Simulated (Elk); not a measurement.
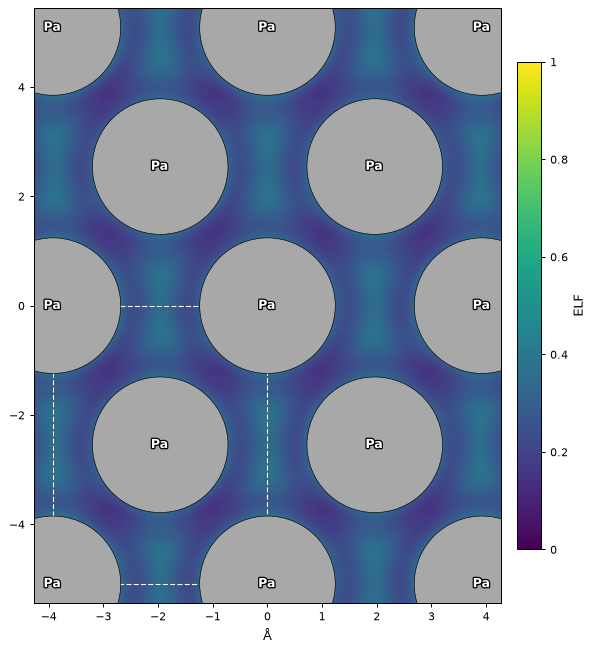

Pa. ELF on the (101̄) plane of the conventional cell. Grey discs cover the atomic cores.

Space group I4/mmm.

These are results of Elk, Kohn-Sham DFT of a periodic cell, RPBE, spin-orbit coupling, APW+lo, not measurements.

The calculation treats all electrons.

Interpret the plot.

- Atoms in the plane: Pa.
- Pa–Pa (3.21 Å): the ELF is about 0.15 at the midpoint; no localised pair shows between them.

Run time: the RPBE band structure with spin-orbit coupling behind this needed 1.7 min of wall time on 4 threads of Intel Xeon Platinum 8488C (Sapphire Rapids). The host was shared with other jobs, which can slow a run.
